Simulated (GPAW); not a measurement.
# SnTe (Fm-3m): changed settings of a GW run in GPAW

What do changed inputs do to GW on SnTe (Fm-3m)?

Program: GPAW 26.7.0. Level of theory: PBE and many-body steps on it, plane waves. Results are calculated unless marked as measured.

The database entry behind the starting cell differs from later determinations by our own check (about 0.3 % short), so it need not match the best structure at ambient conditions.

### 1. The structure

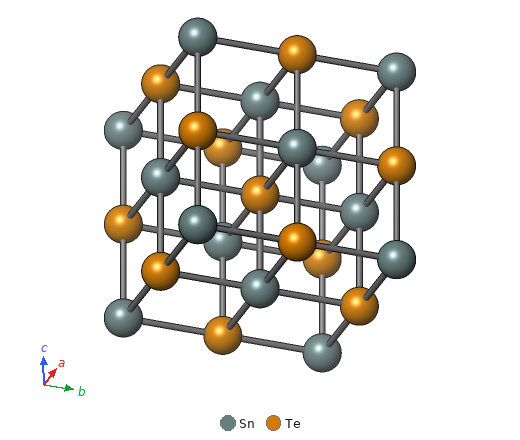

The starting structure, seen from a free direction (tin teal, tellurium orange). This picture shows the conventional cell, with its axes. Some periodic images of atoms are drawn too.

Coordinates:

```
Sn Te
1.0
     0.00000    3.15085    3.15085
     3.15085    0.00000    3.15085
     3.15085    3.15085    0.00000
Sn Te
1 1
Direct
  0.00000 0.00000 0.00000
  0.50000 0.50000 0.50000
```

The cell and positions come from the Crystallography Open Database and are kept as given unless a step says otherwise. Spin-orbit coupling is left out unless a step names it.

### 2. Base

This step: GPAW 26.7.0; G0W0 on PBE, plane waves, PAW.

Now the one-shot GW correction: screening in the RPA, then the self-energy of the levels asked for.

run.py

```python
import json
import numpy as np
from gpaw.mpi import world
from gpaw.response.g0w0 import G0W0

gw = G0W0('full.gpw',
    filename='gw',
    kpts=[0, 7],
    bands=(8, 12),
    ecut=150,
    nbands=260,
    integrate_gamma='WS',
    ppa=True)
gw.calculate()
res = {mode: {k: v for k, v in r.items() if k != 'sigma_eskwn'}
       for mode, r in gw.all_results.items()}

if world.rank == 0:
    with open('result.json', 'w') as f:
        json.dump(res, f, default=lambda x: x.tolist())
```

On the command line:

```console
mpirun -n 8 gpaw python run.py
```

Numbers of over 12 decimals in the logs are rounded to 6 here.

Log:

```text
Using integrator: PointIntegrator
FrequencyGridDescriptor(from 0.000+0.000j to 0.000+27.211j eV, 2 points)
Nonperiodic BCs:  [False False False]
Using integrator: PointIntegrator
FrequencyGridDescriptor(from 0.000+0.000j to 0.000+27.211j eV, 2 points)
Nonperiodic BCs:  [False False False]
  ___  _ _ _
 |   || | | |
 | | || | | |
 |__ ||_____|
 |___|

BZ k-points: Symmetries present (total): 48

  [... matrices ...]
64 k-points: 4 x 4 x 4 Monkhorst-Pack grid + [1/8,1/8,1/8]
8 k-points in the irreducible part of the Brillouin zone
       k-points in crystal coordinates                weights
   0:     0.00000000    0.00000000    0.00000000          1/64
   1:     0.25000000    0.25000000    0.00000000          6/64
   2:     0.25000000    0.25000000    0.25000000          8/64
   3:     0.50000000    0.25000000   -0.25000000          6/64
   4:     0.50000000    0.25000000    0.25000000         12/64
   5:     0.50000000    0.50000000    0.00000000          3/64
   6:     0.50000000    0.50000000    0.25000000         24/64
   7:     0.50000000    0.50000000    0.50000000          4/64

Distributing spins, k-points and bands (1 x 2 x 4) over 8 processes
Number of blocks: 1

Quasi particle states:
k-points (IBZ indices): [0, 7]
Band range: (8, 12)
  [... matrices ...]
Computational parameters:
Plane wave cut-off: 150 eV
Number of bands: 260
Coulomb cutoff: None
Broadening: 0.1 eV

fxc modes: GW
Kernel: RPA
Using Godby-Needs plasmon-pole approximation:
  Fitting energy: i*E0, E0 = 1.000 Hartree
Summing all q:

Calculating screened Coulomb potential
No Coulomb truncation
FrequencyGridDescriptor(from 0.000+0.000j to 0.000+27.211j eV, 2 points)
Removing empty qpoint cache files...

Calculating chi0 body with:
    Ground state adapter containing:
    Number of spins: 1
    Number of kpoints: 64
    Number of irreducible kpoints: 8
    Number of completely occupied states: 10
    Number of partially occupied states: 10
    Occupied states memory: 2.109375 M / cpu

    Linear response parametrization:
    q_c: [0.0, 0.0, 0.0]
    Number of frequency points: 2
    Planewave cutoff: 150.0
    Number of bands: 260
    Number of planewaves: 259
    Broadening (eta): 1e-06
    comm.size: 8
    kncomm.size: 8
    blockcomm.size: 1

    Memory estimate of potentially large arrays:
        chi0_wGG: 2.047150 M / cpu
Integrating chi0 body.

Symmetries of q_c:
    Direct symmetries (Uq -> q): 48
    Indirect symmetries (TUq -> q): 0
In total 48 allowed symmetries.

  [... matrices ...]
8 groups of equivalent kpoints. 87.5% reduction.

Integral kind: response function
Integrating chi0 head and wings.

Symmetries of q_c:
    Direct symmetries (Uq -> q): 48
    Indirect symmetries (TUq -> q): 0
In total 48 allowed symmetries.

  [... matrices ...]
8 groups of equivalent kpoints. 87.5% reduction.

Integral kind: response function wings

Calculating chi0 body with:
    Ground state adapter containing:
    Number of spins: 1
    Number of kpoints: 64
    Number of irreducible kpoints: 8
    Number of completely occupied states: 10
    Number of partially occupied states: 10
    Occupied states memory: 2.109375 M / cpu

    Linear response parametrization:
[... the further q-points ...]

Results:
f:      Occupation numbers
eps:     KS-eigenvalues [eV]
vxc:     KS vxc [eV]
exx:     Exact exchange [eV]
sigma:   Self-energies [eV]
dsigma:  Self-energy derivatives
Z:       Renormalization factors
qp:      QP-energies [eV]

k-point 0 (0): (0.000, 0.000, 0.000)                GW
band       f     eps     vxc     exx   sigma  dsigma       Z      qp
                                                                   GW
   8   1.000   4.305 -13.355 -15.236   1.423  -0.314   0.761   3.956
   9   1.000   4.305 -13.355 -15.236   1.423  -0.314   0.761   3.956
  10   0.000   9.802 -12.782  -7.997  -4.861  -0.334   0.750   9.745
  11   0.000   9.802 -12.782  -7.997  -4.861  -0.334   0.750   9.745

k-point 1 (7): (0.500, 0.500, 0.500)                GW
band       f     eps     vxc     exx   sigma  dsigma       Z      qp
                                                                   GW
   8   1.000   4.645 -13.655 -15.312   1.206  -0.305   0.766   4.299
   9   1.000   6.467 -11.454 -10.547  -1.174  -0.281   0.780   6.258
  10   0.000   6.573 -14.338 -12.059  -2.414  -0.289   0.776   6.467
  11   0.000   6.817 -11.564  -8.539  -3.339  -0.290   0.775   6.574
```

Wall time 75 s (8 MPI ranks of Intel Xeon at 2.60GHz (Ice Lake), shared host); peak memory 2.6 GiB.

Numbers from this step:

```yaml
g0w0_gap_on_the_points_computed: 0.2085 eV
least_direct_g0w0_gap_on_the_computed_points: 0.2085 eV
z_at_the_valence_top: 0.7804
z_at_the_conduction_bottom: 0.7760
starting_gap_on_the_mesh: 0.1055 eV
k_of_the_valence_top: 0.5, 0.5, 0.5
k_of_the_conduction_bottom: 0.5, 0.5, 0.5
```

The gap on the mesh goes from 0.11 eV to 0.21 eV, a correction of +0.10 eV.

### 3. Fewer bands

run.py, as its differences from that of step 2:

```diff
@@ -10,3 +10,3 @@
     ecut=150,
-    nbands=260,
+    nbands=20,
     integrate_gamma='WS',
```

On the command line:

```console
mpirun -n 8 gpaw python run.py
```

Log:

```text
Using integrator: PointIntegrator
FrequencyGridDescriptor(from 0.000+0.000j to 0.000+27.211j eV, 2 points)
Nonperiodic BCs:  [False False False]
Using integrator: PointIntegrator
FrequencyGridDescriptor(from 0.000+0.000j to 0.000+27.211j eV, 2 points)
Nonperiodic BCs:  [False False False]
  ___  _ _ _
 |   || | | |
 | | || | | |
 |__ ||_____|
 |___|

BZ k-points: Symmetries present (total): 48

  [... matrices ...]
64 k-points: 4 x 4 x 4 Monkhorst-Pack grid + [1/8,1/8,1/8]
8 k-points in the irreducible part of the Brillouin zone
       k-points in crystal coordinates                weights
   0:     0.00000000    0.00000000    0.00000000          1/64
   1:     0.25000000    0.25000000    0.00000000          6/64
   2:     0.25000000    0.25000000    0.25000000          8/64
[...]
6:     0.50000000    0.50000000    0.25000000         24/64
   7:     0.50000000    0.50000000    0.50000000          4/64

Distributing spins, k-points and bands (1 x 2 x 4) over 8 processes
Number of blocks: 1

Quasi particle states:
k-points (IBZ indices): [0, 7]
Band range: (8, 12)
  [... matrices ...]
Computational parameters:
Plane wave cut-off: 150 eV
Number of bands: 20
Coulomb cutoff: None
Broadening: 0.1 eV

fxc modes: GW
Kernel: RPA
Using Godby-Needs plasmon-pole approximation:
  Fitting energy: i*E0, E0 = 1.000 Hartree
Summing all q:

Calculating screened Coulomb potential
No Coulomb truncation
FrequencyGridDescriptor(from 0.000+0.000j to 0.000+27.211j eV, 2 points)
Removing empty qpoint cache files...

Calculating chi0 body with:
    Ground state adapter containing:
    Number of spins: 1
    Number of kpoints: 64
    Number of irreducible kpoints: 8
    Number of completely occupied states: 10
    Number of partially occupied states: 10
[...]
Number of frequency points: 2
    Planewave cutoff: 150.0
    Number of bands: 20
    Number of planewaves: 259
    Broadening (eta): 1e-06
    comm.size: 8
    kncomm.size: 8
    blockcomm.size: 1

    Memory estimate of potentially large arrays:
        chi0_wGG: 2.047150 M / cpu
Integrating chi0 body.

Symmetries of q_c:
    Direct symmetries (Uq -> q): 48
    Indirect symmetries (TUq -> q): 0
In total 48 allowed symmetries.

  [... matrices ...]
8 groups of equivalent kpoints. 87.5% reduction.

Integral kind: response function
Integrating chi0 head and wings.

Symmetries of q_c:
    Direct symmetries (Uq -> q): 48
    Indirect symmetries (TUq -> q): 0
In total 48 allowed symmetries.

  [... matrices ...]
8 groups of equivalent kpoints. 87.5% reduction.

Integral kind: response function wings

Calculating chi0 body with:
    Ground state adapter containing:
    Number of spins: 1
    Number of kpoints: 64
    Number of irreducible kpoints: 8
    Number of completely occupied states: 10
    Number of partially occupied states: 10
    Occupied states memory: 2.109375 M / cpu

    Linear response parametrization:
[... the further q-points ...]

Results:
f:      Occupation numbers
eps:     KS-eigenvalues [eV]
vxc:     KS vxc [eV]
exx:     Exact exchange [eV]
sigma:   Self-energies [eV]
dsigma:  Self-energy derivatives
Z:       Renormalization factors
qp:      QP-energies [eV]

k-point 0 (0): (0.000, 0.000, 0.000)                GW
band       f     eps     vxc     exx   sigma  dsigma       Z      qp
                                                                   GW
   8   1.000   4.305 -13.355 -15.236   2.773  -0.315   0.761   4.983
   9   1.000   4.305 -13.355 -15.236   2.772  -0.315   0.761   4.983
  10   0.000   9.802 -12.782  -7.997  -3.215  -0.338   0.748  10.975
[...]
k-point 1 (7): (0.500, 0.500, 0.500)                GW
band       f     eps     vxc     exx   sigma  dsigma       Z      qp
                                                                   GW
[...]
10   0.000   6.573 -14.338 -12.059  -0.953  -0.276   0.784   7.611
  11   0.000   6.817 -11.564  -8.539  -1.965  -0.276   0.784   7.648
```

Run time: 14 s. Hardware: 8 MPI ranks; peak memory 2.2 GiB; 1.8 min of CPU time.

This step gave:

```
G0W0 gap on the points computed              : 0.3894 eV
least direct G0W0 gap on the computed points : 0.3894 eV
Z at the valence top                         : 0.7877
Z at the conduction bottom                   : 0.7837
starting gap on the mesh                     : 0.1055 eV
k of the valence top                         : 0.5, 0.5, 0.5
k of the conduction bottom                   : 0.5, 0.5, 0.5
```

### 4. Treatment of q = 0

run.py, as its differences from that of step 3:

```diff
@@ -10,4 +10,4 @@
     ecut=150,
-    nbands=20,
-    integrate_gamma='WS',
+    nbands=260,
+    integrate_gamma='sphere',
     ppa=True)
```

On the command line:

```console
mpirun -n 8 gpaw python run.py
```

Log:

```text
Using integrator: PointIntegrator
FrequencyGridDescriptor(from 0.000+0.000j to 0.000+27.211j eV, 2 points)
Nonperiodic BCs:  [False False False]
Using integrator: PointIntegrator
FrequencyGridDescriptor(from 0.000+0.000j to 0.000+27.211j eV, 2 points)
Nonperiodic BCs:  [False False False]
  ___  _ _ _
 |   || | | |
 | | || | | |
 |__ ||_____|
 |___|

BZ k-points: Symmetries present (total): 48

  [... matrices ...]
64 k-points: 4 x 4 x 4 Monkhorst-Pack grid + [1/8,1/8,1/8]
8 k-points in the irreducible part of the Brillouin zone
[...]
GW
   8   1.000   4.305 -13.355 -15.236   1.293  -0.305   0.766   3.855
   9   1.000   4.305 -13.355 -15.236   1.293  -0.305   0.766   3.855
  10   0.000   9.802 -12.782  -7.997  -4.690  -0.324   0.755   9.874
[...]
k-point 1 (7): (0.500, 0.500, 0.500)                GW
band       f     eps     vxc     exx   sigma  dsigma       Z      qp
                                                                   GW
[...]
10   0.000   6.573 -14.338 -12.059  -2.468  -0.281   0.780   6.424
  11   0.000   6.817 -11.564  -8.539  -3.302  -0.283   0.780   6.601
```

Wall time 73 s (8 MPI ranks); peak memory 2.7 GiB.

Numbers from this step:

| Property | Result |
| --- | --- |
| G0W0 gap on the points computed | 0.1024 eV |
| least direct G0W0 gap on the computed points | 0.1024 eV |
| starting gap on the mesh | 0.1055 eV |
| k of the valence top | 0.5, 0.5, 0.5 |
| k of the conduction bottom | 0.5, 0.5, 0.5 |

Against G0W0 in GPAW (4×4×4 mesh, 260 bands, screening to 150 eV, Godby-Needs plasmon pole), the gap moves by −0.106 eV.

### 5. Low response cutoff

run.py, as its differences from that of step 4:

```diff
@@ -9,5 +9,5 @@
     bands=(8, 12),
-    ecut=150,
+    ecut=30,
     nbands=260,
-    integrate_gamma='sphere',
+    integrate_gamma='WS',
     ppa=True)
```

On the command line:

```console
mpirun -n 8 gpaw python run.py
```

Log:

```text
Using integrator: PointIntegrator
FrequencyGridDescriptor(from 0.000+0.000j to 0.000+27.211j eV, 2 points)
Nonperiodic BCs:  [False False False]
Using integrator: PointIntegrator
FrequencyGridDescriptor(from 0.000+0.000j to 0.000+27.211j eV, 2 points)
Nonperiodic BCs:  [False False False]
  ___  _ _ _
 |   || | | |
 | | || | | |
 |__ ||_____|
 |___|

BZ k-points: Symmetries present (total): 48

  [... matrices ...]
64 k-points: 4 x 4 x 4 Monkhorst-Pack grid + [1/8,1/8,1/8]
8 k-points in the irreducible part of the Brillouin zone
       k-points in crystal coordinates                weights
   0:     0.00000000    0.00000000    0.00000000          1/64
   1:     0.25000000    0.25000000    0.00000000          6/64
   2:     0.25000000    0.25000000    0.25000000          8/64
[...]
6:     0.50000000    0.50000000    0.25000000         24/64
   7:     0.50000000    0.50000000    0.50000000          4/64

Distributing spins, k-points and bands (1 x 2 x 4) over 8 processes
Number of blocks: 1

Quasi particle states:
k-points (IBZ indices): [0, 7]
Band range: (8, 12)
  [... matrices ...]
Computational parameters:
Plane wave cut-off: 30 eV
Number of bands: 260
Coulomb cutoff: None
Broadening: 0.1 eV

fxc modes: GW
Kernel: RPA
Using Godby-Needs plasmon-pole approximation:
  Fitting energy: i*E0, E0 = 1.000 Hartree
Summing all q:

Calculating screened Coulomb potential
No Coulomb truncation
FrequencyGridDescriptor(from 0.000+0.000j to 0.000+27.211j eV, 2 points)
Removing empty qpoint cache files...

Calculating chi0 body with:
    Ground state adapter containing:
    Number of spins: 1
    Number of kpoints: 64
    Number of irreducible kpoints: 8
    Number of completely occupied states: 10
    Number of partially occupied states: 10
[...]
Number of frequency points: 2
    Planewave cutoff: 30.0
    Number of bands: 260
    Number of planewaves: 15
    Broadening (eta): 1e-06
    comm.size: 8
    kncomm.size: 8
    blockcomm.size: 1

    Memory estimate of potentially large arrays:
        chi0_wGG: 0.00686646 M / cpu
Integrating chi0 body.

Symmetries of q_c:
    Direct symmetries (Uq -> q): 48
    Indirect symmetries (TUq -> q): 0
In total 48 allowed symmetries.

  [... matrices ...]
8 groups of equivalent kpoints. 87.5% reduction.

Integral kind: response function
Integrating chi0 head and wings.

Symmetries of q_c:
    Direct symmetries (Uq -> q): 48
    Indirect symmetries (TUq -> q): 0
In total 48 allowed symmetries.

  [... matrices ...]
8 groups of equivalent kpoints. 87.5% reduction.

Integral kind: response function wings

Calculating chi0 body with:
    Ground state adapter containing:
    Number of spins: 1
    Number of kpoints: 64
    Number of irreducible kpoints: 8
    Number of completely occupied states: 10
    Number of partially occupied states: 10
    Occupied states memory: 2.109375 M / cpu

    Linear response parametrization:
[... the further q-points ...]

Results:
f:      Occupation numbers
eps:     KS-eigenvalues [eV]
vxc:     KS vxc [eV]
exx:     Exact exchange [eV]
sigma:   Self-energies [eV]
dsigma:  Self-energy derivatives
Z:       Renormalization factors
qp:      QP-energies [eV]

k-point 0 (0): (0.000, 0.000, 0.000)                GW
band       f     eps     vxc     exx   sigma  dsigma       Z      qp
                                                                   GW
   8   1.000   4.305 -13.355 -15.236   2.047  -0.297   0.771   4.433
   9   1.000   4.305 -13.355 -15.236   2.048  -0.297   0.771   4.434
  10   0.000   9.802 -12.782  -7.997  -4.323  -0.310   0.763  10.154
[...]
k-point 1 (7): (0.500, 0.500, 0.500)                GW
band       f     eps     vxc     exx   sigma  dsigma       Z      qp
                                                                   GW
[...]
10   0.000   6.573 -14.338 -12.059  -1.802  -0.273   0.786   6.947
  11   0.000   6.817 -11.564  -8.539  -2.869  -0.278   0.782   6.939
```

Run time: 33 s. Hardware: 8 MPI ranks; peak memory 2.8 GiB.

Numbers from this step:

```
G0W0 gap on the points computed              : 0.4206 eV
least direct G0W0 gap on the computed points : 0.4206 eV
Z at the valence top                         : 0.7860
Z at the conduction bottom                   : 0.7825
starting gap on the mesh                     : 0.1055 eV
k of the valence top                         : 0.5, 0.5, 0.5
k of the conduction bottom                   : 0.5, 0.5, 0.5
```

### 6. Fit frequency of the plasmon pole

run.py, as its differences from that of step 5:

```diff
@@ -9,6 +9,7 @@
     bands=(8, 12),
-    ecut=30,
+    ecut=150,
     nbands=260,
     integrate_gamma='WS',
-    ppa=True)
+    ppa=True,
+    E0=10.0)
 gw.calculate()
```

On the command line:

```console
mpirun -n 8 gpaw python run.py
```

Log:

```text
Using integrator: PointIntegrator
FrequencyGridDescriptor(from 0.000+0.000j to 0.000+10.000j eV, 2 points)
Nonperiodic BCs:  [False False False]
Using integrator: PointIntegrator
FrequencyGridDescriptor(from 0.000+0.000j to 0.000+10.000j eV, 2 points)
Nonperiodic BCs:  [False False False]
  ___  _ _ _
 |   || | | |
 | | || | | |
 |__ ||_____|
 |___|

BZ k-points: Symmetries present (total): 48

  [... matrices ...]
64 k-points: 4 x 4 x 4 Monkhorst-Pack grid + [1/8,1/8,1/8]
8 k-points in the irreducible part of the Brillouin zone
[...]
GW
   8   1.000   4.305 -13.355 -15.236   1.645  -0.367   0.731   4.132
   9   1.000   4.305 -13.355 -15.236   1.645  -0.367   0.731   4.132
  10   0.000   9.802 -12.782  -7.997  -4.690  -0.397   0.716   9.870
[...]
k-point 1 (7): (0.500, 0.500, 0.500)                GW
band       f     eps     vxc     exx   sigma  dsigma       Z      qp
                                                                   GW
[...]
10   0.000   6.573 -14.338 -12.059  -2.204  -0.328   0.753   6.628
  11   0.000   6.817 -11.564  -8.539  -3.133  -0.329   0.753   6.736
```

It took 74 s on 8 MPI ranks; peak memory 2.8 GiB.

Numbers from this step:

- G0W0 gap on the points computed: 0.2076 eV
- least direct G0W0 gap on the computed points: 0.2076 eV
- starting gap on the mesh: 0.1055 eV
- k of the valence top: 0.5, 0.5, 0.5
- k of the conduction bottom: 0.5, 0.5, 0.5

Against G0W0 in GPAW (4×4×4 mesh, 260 bands, screening to 150 eV, Godby-Needs plasmon pole), the gap moves by −0.001 eV.

[end of part 1 of 2]

[Paths, hosts, dates, memory and timing lines, banners, echoed tables and standing remarks are left out of the program output.]

[Logs are printed without paths, hosts, clocks, repeated set-up lines and the standing remarks that a program may print on its own settings, such as how far it seeks lower states.]

[Runs of the session that timed out or met a known fault of the program may be left out.]

[Hosts, paths, dates, database ids (printed as entryN), source tags and the programs' standing remarks are cut or masked in the printed files.]
